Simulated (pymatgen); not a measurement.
# The Debye–Waller factor in a powder pattern: RbSrCO₃F

RbSrCO₃F (space group P6̄m2, No. 187), a = 5.300 Å and c = 4.790 Å. The lines were computed for Cu Kα₁ radiation (1.5406 Å) by kinematic theory, once with the atoms at rest and then with B factors that average 0.88 Å², 1.75 Å² and 3.50 Å². Each pattern is scaled to its strongest line; the right panel compares each line with its height for atoms at rest, relative to the line at the lowest angle.

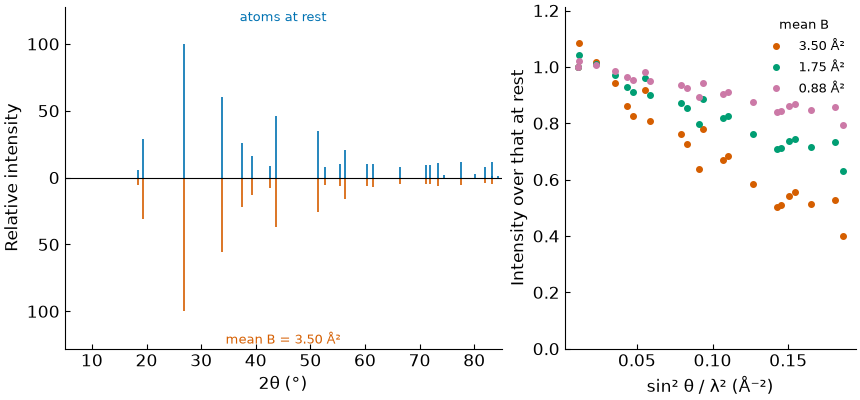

Thermal motion leaves every line where it is and weakens it by exp(−2B sin² θ/λ²), the more the higher the angle. (222) at 83.27°, the line at the highest angle that all runs share, keeps 40 % of its intensity when B averages 3.50 Å², measured against (001) at 18.51°. The formula with that mean B gives 29 %. The difference comes from the atoms' unlike B factors, which weigh differently in each line.

Measured cost of the runs behind these results (pymatgen, X-ray powder pattern, RbSrCO3F): 4 runs, 1.2 s each, on 1 thread of Arm Neoverse V2, shared host.
